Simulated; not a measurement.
Ta2Si: geometry relaxation (part 1 of 2)

System: Ta2Si (12 atoms in the cell).
Method: DFT r2SCAN, scalar-relativistic, plane waves, PAW, no spin polarisation.

The structure derives from a Materials Project entry. It belongs to a series of runs on one base structure; here: 8 of 8 Hf sites taken by Ta, cell and atoms relaxed. Figures and captions count atoms from 1; the log counts them from 0 in places.

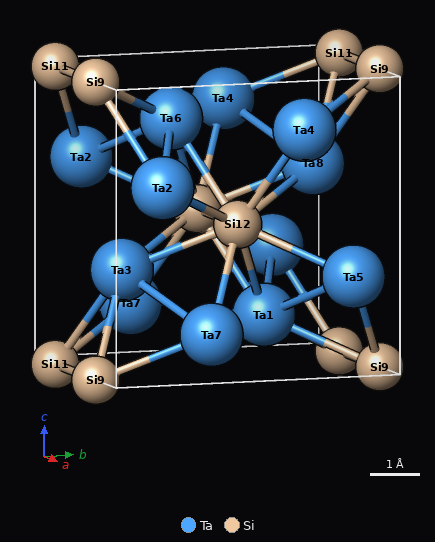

*The structure as given in the input (ball-and-stick view of the cell of the calculation, seen slightly off an axis; atoms are numbered from 1 in the order of the input). An atom can appear more than once, as a periodic image.*

Near neighbours in the periodic cell (some may lie outside the picture): Ta has 4 Si at 2.63 Å and 3 Ta at 2.85 to 2.94 Å; Si has 2 Si at 2.52 Å and 8 Ta at 2.63 Å.

**Key numbers**

| quantity | value |
| --- | --- |
| outcome | converged |
| space group (tolerance 0.01 Å) | I4/mcm (140) |
| electrons treated | 120 |
| free energy | −82118.1548 eV |
| Fermi energy | 17.545 eV |
| gap on the k-point mesh | none (metallic) |
| pressure | −0.10 GPa |
| final volume | 192.19 Å³ |
| largest force (length of the vector) at the end | 0.005 eV/Å |
| final cell | a = 5.043 Å, b = 6.174 Å, c = 6.174 Å, α = 90.00°, β = 90.00°, γ = 90.00° |
| hardware | 2 threads of AMD EPYC (Zen 5), 32 GiB of memory available, shared host |
| wall time | 36 s (CPU time 71 s) |
| peak memory | 1.3 GiB |

**Notes**

Spin–orbit coupling is left out, which matters for Ta.

**Input**
```yaml
crystal:
  lattice:
    - [0.0, 0.0, 5.0491249255]
    - [0.0, -6.1677082451, 0.0]
    - [6.1677082451, 0.0, 0.0]
  atoms:
    - { symbol: Ta, position: [0.5, 0.6635304212, 0.1635304212] }
    - { symbol: Ta, position: [0.0, 0.1635304212, 0.6635304212] }
    - { symbol: Ta, position: [0.5, 0.1635304212, 0.3364695788] }
    - { symbol: Ta, position: [0.0, 0.6635304212, 0.8364695788] }
    - { symbol: Ta, position: [0.0, 0.8364695788, 0.3364695788] }
    - { symbol: Ta, position: [0.5, 0.3364695788, 0.8364695788] }
    - { symbol: Ta, position: [0.0, 0.3364695788, 0.1635304212] }
    - { symbol: Ta, position: [0.5, 0.8364695788, 0.6635304212] }
    - { symbol: Si, position: [0.75, 1.0, 0.0] }
    - { symbol: Si, position: [0.25, 0.5, 0.5] }
    - { symbol: Si, position: [0.25, 1.0, 0.0] }
    - { symbol: Si, position: [0.75, 0.5, 0.5] }
basis:
  ecutwfc: 500
kpoints:
  mp_grid: { grid: [8, 6, 6] }
hamiltonian:
  xc: r2scan
scf:
  occupations: { method: gaussian, width: 0.1 }
output:
  forces: true
  stress: true
  eigenvalues: true
  write_density: true
  write_potential: true
  elf: true
  volumetric_format: npy
relax:
  adjacent_minimum: "off"
  f_tol: 0.015
  max_steps: 60
  cell: { stress_tol: 0.15 }
```

Command:
```bash
dft run input.yaml --threads 2 --pin off --max-ram 5120MiB --backend cpu --events-out ev --progress --plain --runs-dir out
```

**Output**
```
Engine: dft, x86_64-unknown-linux-gnu
Pseudopotentials: kind: paw
Pseudopotential: Ta, paw, valence charge 13, recommended cutoff 500 eV (meta_gga), Ta.paw
Pseudopotential: Si, paw, valence charge 4, recommended cutoff 500 eV (meta_gga), Si.paw
Functional definition: r2SCAN
  parameter k0 = 0.174
  parameter k1 = 0.065
  parameter a1 = 4.9479
  exchange = r2scan_x(k0 = k0, k1 = k1, a1 = a1)
  correlation = r2scan_c
Crystal: 12 atoms, lattice volume = 192.072 Å³
Basis set: ecut = 500 eV, 4891 PW (Γ), exchange–correlation on 160×180×180 points (64 copies of the dense FFT grid, shifted against one another)
Bands: 72, of which v1, the nominal top of the filled ones, is band 60 counted from 1 (59 counted from 0)
Symmetry: 32 space group operations
Space group: I4/mcm (ITA 140), of the structure as read, at distance tolerance 5.8e-5 Å
k-points: 50 of 288
Non-local potential: Ta, projectors of the file, l = 0: 3, l = 1: 2, l = 2: 2, l = 3: 1
Non-local potential: Si, projectors of the file, l = 0: 2, l = 1: 2, l = 2: 2
PAW form: soft (Blöchl's): semilocal exchange-correlation on the pseudo side does not see the compensation charge
PAW frozen core: Ta, regenerated for the run's functional (the file was generated under x = pbe(κ = 0.804, μ = 0.2195149727645171), c = pbe(β = 0.06672455060314922))
PAW frozen core: Si, regenerated for the run's functional (the file was generated under x = pbe(κ = 0.804, μ = 0.2195149727645171), c = pbe(β = 0.06672455060314922))
PAW one-centre angular grid: Ta, 590 points (default); XC on 160 Gauss nodes
PAW one-centre angular grid: Si, 302 points (default); XC on 160 Gauss nodes
Initial density: superposition of atomic densities (neutral atoms: chi_scale 0, normalization atom), corrected by the library's trained network
Initial wavefunctions: pseudopotential atomic-orbital guess
Functional: x = r2scan, c = r2scan; τ floored in thin density (d = 2e-4 eV/Å³)
SCF iter   1: F=—  HF=-82117.976136 eV  |F-HF|=—  |Δ(HF+E_count)|=         —  Δρ=5.84e-3  dr2=4.63e-2  dr2_τ=1.98e-1  ethr=1.77e-3  ⟨swp⟩=6.4  Hψ=14900  notcnv=0
preconditioner: auto → Kerker (q_TF=auto, 2.523 Å⁻¹)  [metal: Δε(μ)=0.023 eV  Ē_g=5.783 eV  σ=0.100 eV  W_gap=0.13  n_scr=48 (ndim 8)  ℏωp=20.1 eV  f_vac=0.000  D(μ)=6.61/eV (n_scr^D=48)]
SCF iter   2: F=—  HF=-82118.149864 eV  |F-HF|=—  |Δ(HF+E_count)|=   1.74e-1  Δρ=4.02e-3  dr2=1.92e-2  dr2_τ=1.51e-3  ethr=3.86e-5  ⟨swp⟩=2.0  Hψ=6659  notcnv=0
SCF iter   3: F=—  HF=-82118.154666 eV  |F-HF|=—  |Δ(HF+E_count)|=   4.80e-3  Δρ=4.47e-4  dr2=3.55e-4  dr2_τ=2.50e-4  ethr=1.60e-5  ⟨swp⟩=2.1  Hψ=4933  notcnv=0
SCF iter   4: F=—  HF=-82118.154749 eV  |F-HF|=—  |Δ(HF+E_count)|=   8.38e-5  Δρ=1.42e-4  dr2=2.83e-5  dr2_τ=2.04e-6  ethr=2.96e-7  ⟨swp⟩=2.2  Hψ=5375  notcnv=0
SCF iter   5: F=—  HF=-82118.154602 eV  |F-HF|=—  |Δ(HF+E_count)|=   1.48e-4  Δρ=2.25e-5  dr2=8.78e-7  dr2_τ=2.85e-7  ethr=2.36e-8  ⟨swp⟩=2.7  Hψ=6185  notcnv=0
SCF iter   6: F=—  HF=-82118.154602 eV  |F-HF|=—  |Δ(HF+E_count)|=   1.61e-7  Δρ=8.91e-6  dr2=1.03e-7  dr2_τ=8.72e-9  ethr=8.33e-11  ⟨swp⟩=16.1  Hψ=27542  notcnv=0
SCF iter   7: F=-82118.154602 eV  HF=-82118.154602 eV  |F-HF|=5.82e-11  |Δ(HF+E_count)|=   3.64e-8  Δρ=1.45e-6  dr2=3.19e-9  dr2_τ=1.74e-10  ethr=8.33e-11  ⟨swp⟩=8.3  Hψ=21248  notcnv=0
SCF 1 converged in 7 iterations: F = -82118.154602 eV  dr2 = 3.19e-9
  greatest PAW one-centre occupation: 0.998 electrons in one spin orbital (limit 2), on the Ta atom at site 7 (counted from 0), in its partial waves of l = 0
relax step   1: F+E_penalty+E_count = -82118.15460202 eV  Δ(F+E_penalty+E_count) = +0.000e0 eV  max|allowed force component| = 2.508e-3 eV/Å  Δτ_max = 0.0000 Å  P = +0.052 GPa  Ω = 192.072 Å³  (7 SCF iters, dr2 threshold 1.00e-7 eV, accepted)
Crystal: 12 atoms, lattice volume = 192.191 Å³
Basis set: ecut = 500 eV, 4923 PW (Γ), exchange–correlation on 160×180×180 points (64 copies of the dense FFT grid, shifted against one another)
Initial density: handed on by an earlier stage of this run
Initial wavefunctions: those handed on with the density
iter 1 solved again at ethr=1.35e-7 eV; its pass at ethr=3.10e-3 eV (dr2=1.62e-4 eV) is discarded
SCF iter   1: F=—  HF=-82118.154495 eV  |F-HF|=—  |Δ(HF+E_count)|=         —  Δρ=3.24e-4  dr2=1.98e-4  dr2_τ=4.92e-4  ethr=1.35e-7  ⟨swp⟩=3.4  Hψ=18183  notcnv=0
preconditioner: auto → Kerker (q_TF=auto, 2.522 Å⁻¹)  [metal: Δε(μ)=0.017 eV  Ē_g=5.804 eV  σ=0.100 eV  W_gap=0.10  n_scr=48 (ndim 8)  ℏωp=20.0 eV  f_vac=0.000  D(μ)=6.34/eV (n_scr^D=46)]
SCF iter   2: F=—  HF=-82118.154842 eV  |F-HF|=—  |Δ(HF+E_count)|=   3.47e-4  Δρ=1.49e-4  dr2=3.54e-5  dr2_τ=2.27e-6  ethr=1.35e-7  ⟨swp⟩=2.0  Hψ=6199  notcnv=0
SCF iter   3: F=—  HF=-82118.154714 eV  |F-HF|=—  |Δ(HF+E_count)|=   1.28e-4  Δρ=5.62e-5  dr2=5.61e-6  dr2_τ=3.24e-7  ethr=2.95e-8  ⟨swp⟩=2.2  Hψ=4466  notcnv=0
SCF iter   4: F=—  HF=-82118.154714 eV  |F-HF|=—  |Δ(HF+E_count)|=   1.11e-7  Δρ=9.35e-6  dr2=1.46e-7  dr2_τ=5.53e-9  ethr=4.68e-9  ⟨swp⟩=2.1  Hψ=5071  notcnv=0
SCF iter   5: F=-82118.154714 eV  HF=-82118.154714 eV  |F-HF|=1.14e-9  |Δ(HF+E_count)|=   3.27e-8  Δρ=1.88e-6  dr2=7.86e-9  dr2_τ=5.13e-10  ethr=4.98e-11  ⟨swp⟩=10.8  Hψ=23937  notcnv=0
SCF 2 converged in 5 iterations: F = -82118.154714 eV  dr2 = 7.86e-9
relax step   2: F+E_penalty+E_count = -82118.15471408 eV  Δ(F+E_penalty+E_count) = -1.121e-4 eV  max|allowed force component| = 3.350e-3 eV/Å  Δτ_max = 0.0004 Å  P = -0.103 GPa  Ω = 192.191 Å³  energy of the carried Pulay correction = -3.466e-5 eV  (5 SCF iters, dr2 threshold 5.98e-8 eV, accepted)
Basis set: ecut = 500 eV, 4923 PW (Γ), exchange–correlation on 160×192×192 points (64 copies of the dense FFT grid, shifted against one another)
Initial wavefunctions: pseudopotential atomic-orbital guess (no wavefunctions were taken with the density)
iter 1 solved again at ethr=1.42e-7 eV; its pass at ethr=3.10e-3 eV (dr2=1.70e-4 eV) is discarded
SCF iter   1: F=—  HF=-82118.154884 eV  |F-HF|=—  |Δ(HF+E_count)|=         —  Δρ=2.75e-5  dr2=3.72e-8  dr2_τ=2.38e-8  ethr=1.42e-7  ⟨swp⟩=3.7  Hψ=24008  notcnv=0
eigensolver tolerance schedule: the retry pair's looser diagonalisation over-reported the residual by 4559.99 of it (diagonalisation noise at 0.26 of the residual, at the tolerance the schedule requests for it); recorded, not acted on — ethr = c·dr2/N_el stays at c = 1.0e-1
preconditioner: auto → Kerker (q_TF=auto, 2.522 Å⁻¹)  [metal: Δε(μ)=0.017 eV  Ē_g=5.804 eV  σ=0.100 eV  W_gap=0.10  n_scr=48 (ndim 8)  ℏωp=20.0 eV  f_vac=0.000  D(μ)=6.32/eV (n_scr^D=46)]
SCF iter   2: F=—  HF=-82118.154753 eV  |F-HF|=—  |Δ(HF+E_count)|=   1.32e-4  Δρ=1.40e-5  dr2=1.12e-8  dr2_τ=8.14e-8  ethr=3.10e-11  ⟨swp⟩=3.0  Hψ=7861  notcnv=0
SCF iter   3: F=-82118.154754 eV  HF=-82118.154754 eV  |F-HF|=8.88e-10  |Δ(HF+E_count)|=   1.23e-6  Δρ=5.60e-7  dr2=3.02e-10  dr2_τ=1.64e-10  ethr=1.00e-12  ⟨swp⟩=9.4  Hψ=23630  notcnv=0
SCF 3 converged in 3 iterations: F = -82118.154754 eV  dr2 = 3.02e-10
relax step   3: F+E_penalty+E_count = -82118.15475383 eV  Δ(F+E_penalty+E_count) = -3.975e-5 eV  max|allowed force component| = 3.336e-3 eV/Å  Δτ_max = 0.0000 Å  P = -0.103 GPa  Ω = 192.191 Å³  stress off target by 1.43e-1 GPa  SCF on the basis re-selected at this cell (its energy is not comparable with the rows above)  (3 SCF iters)
```

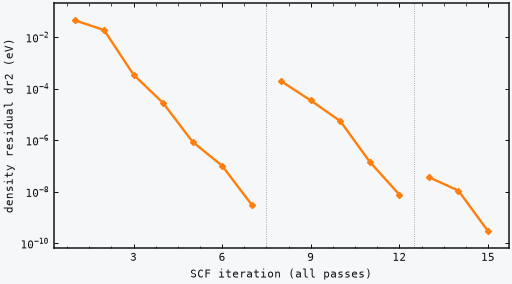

*Convergence of the self-consistent field: density residual dr2 against the SCF iteration. The dotted lines part the SCF passes of the relaxation: geometry steps, rejected trials and re-solves on a re-selected basis.*

The passes take 7, 5 and 3 iterations.

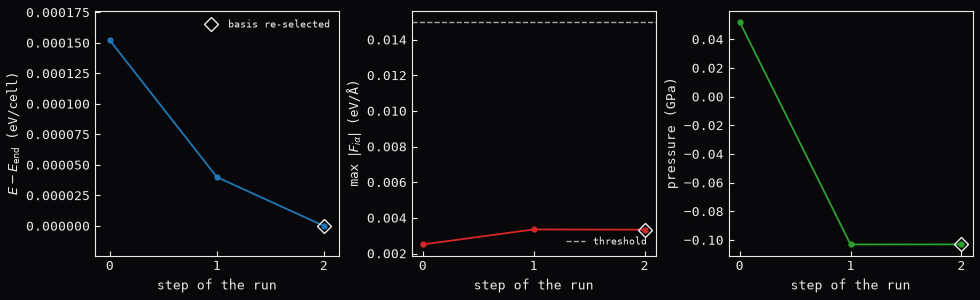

*Progress of the relaxation, step by step (the first geometry is step 0 here and step 1 in the log).*

The atoms keep their places relative to the cell (all moves are under 0.005 Å). The volume changes by +0.1 %, with a 5.049 → 5.043 Å (−0.1 %), b = c 6.168 → 6.174 Å (+0.1 %). The space group stays I4/mcm (No. 140). The energy falls by 0.1 meV per cell of the calculation in 1 geometry step. The largest force component goes from 0.0025 to 0.0033 eV/Å. The pressure goes from 0.05 to −0.10 GPa. A last SCF at the same geometry on a re-selected plane-wave basis shifts the energy by next to nothing (0.0 meV per cell of the calculation). (Atoms are counted from 1 in the order of the input.)

```
basis re-selected at this cell: Δ(F+E_penalty+E_count) = -3.975e-5 eV, ΔP = +0.000 GPa vs the last step (what re-selecting the basis moved, of the pressure what is left beyond the Pulay correction that the steps carried, after the strain that the cell walked since its last selection, with what the two solves' SCF thresholds leave and, on support functions, any second-order correction that the steps lacked; it is no measure of the basis error at this ecutwfc). The dense FFT grid was sized anew with the basis: this SCF ran on 40×48×48 points, the steps before it on 40×45×45, so part of this shift can come from that change (see relax.cell in the input reference). This SCF's stress stands 1.43e-1 GPa from its target on what of the cell is left free (relax.cell.stress_tol is 1.50e-1 GPa) and its largest allowed force component is 3.34e-3 eV/Å (relax.f_tol is 1.50e-2 eV/Å): within both
SCF converged after 3 iterations
Free energy (F): -82118.154754 eV
Harris-Foulkes:  -82118.154754 eV  (|F-HF|=8.88e-10)
Internal energy: -82118.123152 eV  (E = F + TS)
E sigma→0 (E₀):  -82118.138953 eV
Entropy (-TS):   -0.031602 eV (-2.634 meV/atom)
Fermi energy:    17.545034 eV
--- Per-component energies (eV) ---
  E_band       = -941.644037
  E_kinetic    = 3114.233882
  E_local      = -4964.532860  (includes V_loc(G=0)·N_el)
  E_nonlocal   = 213.487675
  E_hartree    = 1782.116781
  E_xc         = -1852.804970
  E_vxc        = -1990.961004  (∫ρ·V_xc dr)
  E_paw        = -69462.614641  (= ΣΔE_a)
  E_vpaw       = -975.351250  (= ΣTr[D̂ρ^β])
  E_aug_tail   = 0.000654  (compensation charges beyond the density's cutoff)
  E_vtau       = 97.245603  (kinetic-family band-sum trace: ∫τ·v_τ [+ j·A + Jᵃ·Aᵃ] dr)
  E_ewald      = -10941.653697
  E_core_change = -6.355974  (= ΣΔE_core)
  E_smearing   = -0.031602  (= −TS)
  E_closure    = 0.000000  (closes the sum)
  Σ components = -82118.154754   (vs F -82118.154754, Δ=0.00e0)
--- Forces (eV/Å), atoms counted from 1 ---
  atom   1  Ta     0.00333594    -0.00333594    -0.00000000
  atom   2  Ta     0.00333594    -0.00333594     0.00000000
  atom   3  Ta    -0.00333594    -0.00333594    -0.00000000
  atom   4  Ta    -0.00333594    -0.00333594     0.00000000
  atom   5  Ta    -0.00333594     0.00333594     0.00000000
  atom   6  Ta    -0.00333594     0.00333594    -0.00000000
  atom   7  Ta     0.00333594     0.00333594     0.00000000
  atom   8  Ta     0.00333594     0.00333594    -0.00000000
  atom   9  Si    -0.00000000    -0.00000000     0.00000000
  atom  10  Si    -0.00000000    -0.00000000     0.00000000
  atom  11  Si     0.00000000    -0.00000000     0.00000000
  atom  12  Si     0.00000000    -0.00000000     0.00000000
  max |Σ_I F_I| component: 1.56e-17 eV/Å
--- Stress (GPa, compression-positive) ---
       -0.143168       0.000000       0.000000
        0.000000      -0.143168       0.000000
       -0.000000       0.000000      -0.022812
  P = ⅓ Tr σ = -0.1030 GPa (-1.030 kbar)
```
